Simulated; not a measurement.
**Run report: Ti₂O, geometry relaxation (part 1 of 2)**

Ti₂O (P-3m1, 3 atoms in the cell), computed with DFT PBE, scalar-relativistic, plane waves, PAW, spin-polarised.

The structure derives from an entry of the Crystallography Open Database.

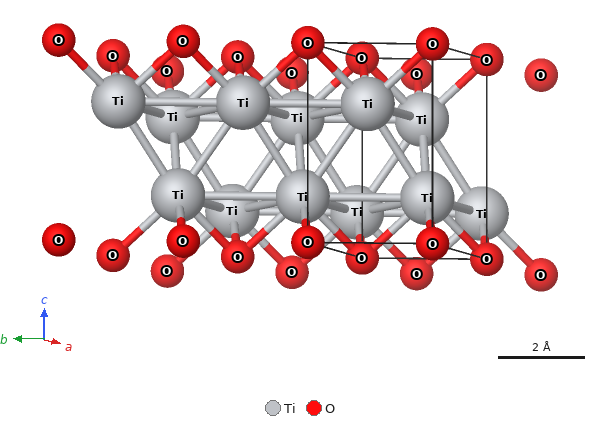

Fig. 1: The structure as given in the input (ball-and-stick view of the cell of the calculation, repeated 2 × 3 × 1, seen at an oblique angle). An atom can appear more than once, as a periodic image.

**Input file**
```yaml
crystal:
  lattice:
    - [2.919397552, 0.0, 0.0]
    - [-1.459698776, 2.5282724438, 0.0]
    - [0.0, 0.0, 4.7129992383]
  atoms:
    - { symbol: Ti, position: [0.6666666667, 0.3333333333, 0.27874], spin: 0.05 }
    - { symbol: Ti, position: [0.3333333333, 0.6666666667, 0.72126], spin: 0.05 }
    - { symbol: O, position: [0.0, 0.0, 0.0] }
basis:
  ecutwfc: 420
  ecutrho_ratio: 4
kpoints:
  mp_grid: { grid: [14, 14, 8] }
hamiltonian:
  xc: pbe
scf:
  occupations: { method: gaussian, width: 0.05 }
  lower_state_search: "off"
output:
  forces: true
  stress: true
  eigenvalues: true
  populations: true
magnetization:
  spin_polarized: true
relax:
  f_tol: 0.02
  max_steps: 40
  cell: { stress_tol: 0.2, fix: [volume] }
checkpoint:
  read: start.run
  write: ck
  compress: false
  write_wavefunctions: false
  write_every: 100000
```

Machine: 4 threads of Arm Neoverse V2, 112 GiB of memory available, shared host.

Launched with:
```bash
dft run input.yaml --threads 4 --pin off --max-ram 9216MiB --backend cpu --events-out ev --progress --plain --runs-dir out
```

**The program's output**
```
Warning: checkpoint.read: spin seed differs: saved 47c709c548b4…, current 4bb98c82a5b2…; the loaded state replaces the seed-built initial guess (but the starting_ns of a DFT+U solve that opens without the state's occupation matrices), so the run may converge into the producing seed's basin, or, where the symmetry group that follows from this deck's starting moments and starting_ns does not hold the saved magnetisation, lose that magnetisation at its first build. Where atoms have moved since the state was saved, this difference can also decide whether moments are moved with them. A self-consistent run of this deck without the state starts from its starting moments and, under a DFT+U term, its starting_ns
Engine: dft, aarch64-unknown-linux-gnu
Pseudopotentials: kind: paw
Pseudopotential: Ti, paw, valence charge 12, recommended cutoff 420 eV (normal), Ti.paw
Pseudopotential: O, paw, valence charge 6, recommended cutoff 420 eV (normal), O.paw
Functional definition: PBE
  parameter kappa = 0.804
  parameter beta = 0.06672455060314922
  exchange = pbe_x(kappa = kappa, mu = beta*pi^2/3)
  correlation = pbe_c(beta = beta)
Crystal: 3 atoms, lattice volume = 34.787 Å³
Basis set: ecut = 420 eV, 687 PW (Γ), exchange–correlation on 40×40×64 points (8 copies of the dense FFT grid, shifted against one another)
Bands: 20, of which v1, the nominal top of the filled ones, is band 15 counted from 1 (14 counted from 0)
Symmetry: 12 space group operations
Space group: P-3m1 (ITA 164), of the structure as read, at distance tolerance 3.3e-5 Å
Magnetic group: BNS 164.85 (UNI 1315), of the structure as read, at distance tolerance 3.3e-5 Å
k-points: 168 of 1568
Non-local potential: Ti, projectors of the file, l = 0: 3, l = 1: 2, l = 2: 3, l = 3: 1
Non-local potential: O, projectors of the file, l = 0: 2, l = 1: 2, l = 2: 1
PAW form: soft (Blöchl's): semilocal exchange-correlation on the pseudo side does not see the compensation charge
PAW one-centre angular grid: Ti, 590 points (default); XC on 64 Gauss nodes
PAW one-centre angular grid: O, 110 points (default); XC on 64 Gauss nodes
Initial density: read from a saved state, or passed on in memory by an earlier SCF of this step, an earlier step, the calling program or the single point that the run made first
Stability of the state it starts from, as read at its close in the collinear treatment: not read negative (Ritz values of 1 − χ₀K, real part plus size of imaginary part, from 0.67 to 0.73, by its mixing steps under the symmetry group of the SCF that read it); its run was given moments
Starting moments: Σ|m| = 0.1 μB on 2 of 3 sites; this step starts from the density that it was given
Initial wavefunctions: pseudopotential atomic-orbital guess
Functional: x = pbe(κ = 0.804, μ = 0.2195149727645171), c = pbe(β = 0.06672455060314922)
iter 1 solved again at ethr=2.63e-9 eV; its pass at ethr=3.10e-3 eV (dr2=7.88e-7 eV) is discarded
SCF iter   1: F=—  HF=-5569.572515 eV  |F-HF|=—  |Δ(HF+E_count)|=         —  Δρ=1.29e-7 (↑1.13e-7 ↓1.29e-7)  dr2=7.72e-12  dr2_m=3.22e-12  M=0.000 μB ∫|m|=0.000 μB  β_m=0.30  ethr=2.63e-9  ⟨swp⟩=3.0  Hψ=44805  notcnv=0
preconditioner: auto → none  [metal: Δε(μ)=0.019 eV  Ē_g=8.352 eV  σ=0.050 eV  W_gap=0.21  n_scr=8 (ndim 8)  ℏωp=23.6 eV  f_vac=0.000  D(μ)=0.80/eV (n_scr^D=2)]
SCF iter   2: F=-5569.572515 eV  HF=-5569.572515 eV  |F-HF|=9.09e-13  |Δ(HF+E_count)|=  3.04e-10  Δρ=1.11e-7 (↑1.11e-7 ↓7.54e-8)  dr2=3.20e-12  dr2_m=2.05e-12  M=0.000 μB ∫|m|=0.000 μB  ethr=1.00e-12  ⟨swp⟩=3.0  Hψ=16778  notcnv=0
WARN: the starting moments were not kept: the SCF closed with an absolute magnetisation of 2.1e-6 μB, where they sum to 0.1 μB in size (2 sites). That is at most 0.1 of that sum. Measured as dr2_m measures the in/out step, that magnetisation stands 5.5e-13 eV from none, at or under the dr2_threshold of 1.0e-7 eV: it is no larger than a step whose dr2_m would equal this threshold. The system may hold no moment; this SCF shows only that its start led to no more than that. This SCF took its magnetisation from a saved state (the deck's checkpoint.read, a session's seed or a resume), or from the single point or search that the run made first, and not from the starting moments. Where the run's atoms have moved since that state, how it is taken is a key of its own (checkpoint.density_extrapolation: follow_atoms, where typed, takes the whole of its magnetisation to them with its atoms, but for some exceptions; the density_extrapolation keyword of a session's seed is the same key). To be rid of a resumed run's state, run its deck in a fresh run directory. To be rid of the state of a single point that the run made first, give starting moments in the input or, where a deck that gives them still makes one, type scf.lower_state_search: off. To try another start, run it without that state.
SCF 1 converged in 2 iterations: F = -5569.572515 eV  dr2 = 3.20e-12
  greatest PAW one-centre occupation: 0.999 electrons in one spin orbital (limit 2), on the Ti atom at site 1 (counted from 0), in its partial waves of l = 0
relax step   1: F+E_penalty+E_count = -5569.57251467 eV  Δ(F+E_penalty+E_count) = +0.000e0 eV  max|allowed force component| = 1.099e0 eV/Å  Δτ_max = 0.0000 Å  P = +11.892 GPa  Ω = 34.787 Å³  fix = [volume]  reactions: volume +11.892 GPa  (2 SCF iters, dr2 threshold 1.00e-7 eV, accepted)
Basis set: ecut = 420 eV, 701 PW (Γ), exchange–correlation on 40×40×64 points (8 copies of the dense FFT grid, shifted against one another)
Initial density: handed on by an earlier stage of this run
Initial wavefunctions: those handed on with the density
iter 1 solved again at ethr=2.78e-4 eV; its pass at ethr=3.10e-3 eV (dr2=8.34e-2 eV) is discarded
SCF iter   1: F=—  HF=-5569.625365 eV  |F-HF|=—  |Δ(HF+E_count)|=         —  Δρ=5.23e-3 (↑5.11e-3 ↓5.23e-3)  dr2=8.42e-2  dr2_m=2.36e-5  M=-0.000 μB ∫|m|=0.001 μB  β_m=0.30  ethr=2.78e-4  ⟨swp⟩=1.0  Hψ=44612  notcnv=0
preconditioner: auto → Kerker (q_TF=auto, 2.662 Å⁻¹)  [metal: Δε(μ)=0.025 eV  Ē_g=8.585 eV  σ=0.050 eV  W_gap=0.26  n_scr=10 (ndim 8)  ℏωp=23.6 eV  f_vac=0.000  D(μ)=1.45/eV (n_scr^D=10)]
spin=Collinear: Kerker preconditioning applied to the charge; magnetization (m = ρ↑ − ρ↓) channel mixes plain (no charge-response kernel on spin).
SCF iter   2: F=—  HF=-5569.617512 eV  |F-HF|=—  |Δ(HF+E_count)|=   7.85e-3  Δρ=3.48e-3 (↑3.39e-3 ↓3.48e-3)  dr2=4.70e-2  dr2_m=1.25e-5  M=-0.000 μB ∫|m|=0.001 μB  β_m=0.60  ethr=2.78e-4  ⟨swp⟩=1.1  Hψ=6757  notcnv=0
SCF iter   3: F=—  HF=-5569.607134 eV  |F-HF|=—  |Δ(HF+E_count)|=   1.04e-2  Δρ=1.33e-3 (↑1.33e-3 ↓1.33e-3)  dr2=8.40e-3  dr2_m=2.01e-7  M=-0.000 μB ∫|m|=0.000 μB  β_m=0.61  ethr=1.57e-4  ⟨swp⟩=2.0  Hψ=9398  notcnv=0
SCF iter   4: F=—  HF=-5569.604936 eV  |F-HF|=—  |Δ(HF+E_count)|=   2.20e-3  Δρ=5.26e-4 (↑5.07e-4 ↓5.26e-4)  dr2=3.57e-4  dr2_m=3.32e-7  M=-0.000 μB ∫|m|=0.000 μB  β_m=0.81  ethr=2.80e-5  ⟨swp⟩=2.0  Hψ=9223  notcnv=0
SCF iter   5: F=—  HF=-5569.604887 eV  |F-HF|=—  |Δ(HF+E_count)|=   4.95e-5  Δρ=1.34e-4 (↑1.33e-4 ↓1.34e-4)  dr2=2.24e-5  dr2_m=2.57e-9  M=-0.000 μB ∫|m|=0.000 μB  β_m=0.85  ethr=1.19e-6  ⟨swp⟩=1.9  Hψ=10313  notcnv=0
SCF iter   6: F=—  HF=-5569.604884 eV  |F-HF|=—  |Δ(HF+E_count)|=   3.22e-6  Δρ=3.39e-5 (↑3.31e-5 ↓3.39e-5)  dr2=1.34e-6  dr2_m=7.07e-10  M=0.000 μB ∫|m|=0.000 μB  β_m=0.93  ethr=7.47e-8  ⟨swp⟩=2.6  Hψ=10386  notcnv=0
SCF iter   7: F=-5569.604884 eV  HF=-5569.604884 eV  |F-HF|=2.05e-8  |Δ(HF+E_count)|=   3.78e-8  Δρ=7.85e-6 (↑7.77e-6 ↓7.85e-6)  dr2=6.35e-8  dr2_m=4.81e-12  M=0.000 μB ∫|m|=0.000 μB  ethr=1.00e-9  ⟨swp⟩=6.1  Hψ=27180  notcnv=0
the starting moments were not kept: the SCF closed with an absolute magnetisation of 1.3e-6 μB, where they sum to 0.1 μB in size (2 sites). That is at most 0.1 of that sum. Measured as dr2_m measures the in/out step, that magnetisation stands 3.3e-13 eV from none, at or under the dr2_threshold of 3.0e-7 eV: it is no larger than a step whose dr2_m would equal this threshold.
SCF 2 converged in 7 iterations: F = -5569.604884 eV  dr2 = 6.35e-8
relax step   2: F+E_penalty+E_count = -5569.60488361 eV  Δ(F+E_penalty+E_count) = -3.237e-2 eV  max|allowed force component| = 8.335e-2 eV/Å  Δτ_max = 0.0442 Å  P = +12.122 GPa  Ω = 34.787 Å³  energy of the carried Pulay correction = +2.646e-17 eV  fix = [volume]  reactions: volume +12.122 GPa  (7 SCF iters, dr2 threshold 3.00e-7 eV, accepted)
iter 1 solved again at ethr=8.29e-6 eV; its pass at ethr=3.10e-3 eV (dr2=2.49e-3 eV) is discarded
SCF iter   1: F=—  HF=-5569.625939 eV  |F-HF|=—  |Δ(HF+E_count)|=         —  Δρ=1.52e-3 (↑1.47e-3 ↓1.52e-3)  dr2=2.60e-3  dr2_m=5.45e-7  M=0.000 μB ∫|m|=0.000 μB  β_m=0.30  ethr=8.29e-6  ⟨swp⟩=1.8  Hψ=42835  notcnv=0
preconditioner: auto → Kerker (q_TF=auto, 2.662 Å⁻¹)  [metal: Δε(μ)=0.000 eV  Ē_g=8.481 eV  σ=0.050 eV  W_gap=0.00  n_scr=10 (ndim 8)  ℏωp=23.6 eV  f_vac=0.000  D(μ)=1.25/eV (n_scr^D=8)]
spin=Collinear: Kerker preconditioning applied to the charge; magnetization (m = ρ↑ − ρ↓) channel mixes plain (no charge-response kernel on spin).
SCF iter   2: F=—  HF=-5569.625565 eV  |F-HF|=—  |Δ(HF+E_count)|=   3.74e-4  Δρ=1.08e-3 (↑1.04e-3 ↓1.08e-3)  dr2=1.38e-3  dr2_m=3.05e-7  M=0.000 μB ∫|m|=0.000 μB  β_m=0.65  ethr=8.29e-6  ⟨swp⟩=1.0  Hψ=6720  notcnv=0
SCF iter   3: F=—  HF=-5569.625170 eV  |F-HF|=—  |Δ(HF+E_count)|=   3.95e-4  Δρ=3.09e-4 (↑3.06e-4 ↓3.09e-4)  dr2=1.23e-4  dr2_m=6.33e-9  M=0.000 μB ∫|m|=0.000 μB  β_m=0.63  ethr=4.61e-6  ⟨swp⟩=2.5  Hψ=9636  notcnv=0
SCF iter   4: F=—  HF=-5569.625140 eV  |F-HF|=—  |Δ(HF+E_count)|=   3.01e-5  Δρ=9.78e-5 (↑9.71e-5 ↓9.78e-5)  dr2=1.23e-5  dr2_m=3.38e-10  M=0.000 μB ∫|m|=0.000 μB  β_m=0.77  ethr=4.12e-7  ⟨swp⟩=2.0  Hψ=8414  notcnv=0
SCF iter   5: F=—  HF=-5569.625138 eV  |F-HF|=—  |Δ(HF+E_count)|=   1.48e-6  Δρ=2.58e-5 (↑2.57e-5 ↓2.58e-5)  dr2=1.17e-6  dr2_m=1.11e-10  M=0.000 μB ∫|m|=0.000 μB  β_m=0.89  ethr=4.11e-8  ⟨swp⟩=1.9  Hψ=8681  notcnv=0
SCF iter   6: F=-5569.625138 eV  HF=-5569.625138 eV  |F-HF|=6.33e-8  |Δ(HF+E_count)|=   2.32e-8  Δρ=4.52e-6 (↑4.51e-6 ↓4.52e-6)  dr2=8.44e-8  dr2_m=4.70e-13  M=0.000 μB ∫|m|=0.000 μB  ethr=1.00e-9  ⟨swp⟩=5.1  Hψ=25504  notcnv=0
the starting moments were not kept: the SCF closed with an absolute magnetisation of 6.9e-7 μB, where they sum to 0.1 μB in size (2 sites). That is at most 0.1 of that sum. Measured as dr2_m measures the in/out step, that magnetisation stands 6.9e-14 eV from none, at or under the dr2_threshold of 3.0e-7 eV: it is no larger than a step whose dr2_m would equal this threshold.
SCF 3 converged in 6 iterations: F = -5569.625138 eV  dr2 = 8.44e-8
relax step   3: F+E_penalty+E_count = -5569.62513820 eV  Δ(F+E_penalty+E_count) = -2.025e-2 eV  max|allowed force component| = 7.660e-2 eV/Å  Δτ_max = 0.0002 Å  P = +12.160 GPa  Ω = 34.787 Å³  fix = [volume]  reactions: volume +12.160 GPa  (6 SCF iters, dr2 threshold 3.00e-7 eV, accepted)
iter 1 solved again at ethr=9.35e-6 eV; its pass at ethr=3.10e-3 eV (dr2=2.80e-3 eV) is discarded
```

Timing: the PBE fixed-volume relaxation behind this (3 atoms in its input) took 15 s of wall time on 4 threads of Arm Neoverse V2. The machine was shared with other jobs. The program was a development build.
